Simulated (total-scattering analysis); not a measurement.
# Water: neutron diffraction with two isotopes of H

Water at 250 K, in a periodic box of 1200 atoms; classical molecular dynamics, SPC/E water (Berendsen, Grigera and Straatsma, J. Phys. Chem. 91, 6269 (1987)). The density is 0.97 g/cm³, the mean pressure −0.1 GPa at fixed volume. All curves are averages over 12.5 ps. F(Q) was worked out twice from the same atoms, with all H as ²H and as ¹H.

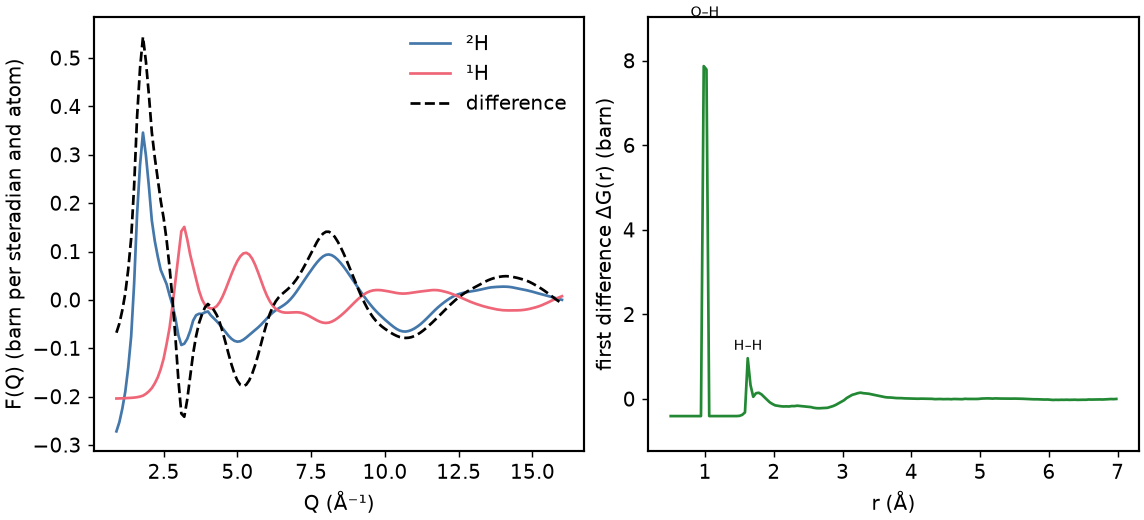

²H scatters neutrons with a length of 6.67 fm, ¹H with −3.74 fm. All other atoms scatter as before, so in the difference of the two F(Q) every pair without H cancels. What is left weighs O–H with 66 % and H–H with 34 %. The right panel shows the same difference by distance, taken straight from the pair functions: a peak at 1.00 Å for O–H and one at 1.63 Å for H–H (two bonds apart in a molecule). The negative length of ¹H turns the waves of its pairs with other elements upside down.

Unless a measurement is named, the values are calculated.

Measured cost: 4.5 min on 1 thread of Arm Neoverse V2, shared host (LAMMPS, dynamics of 63300 steps in all, H2O, 1200 atoms).
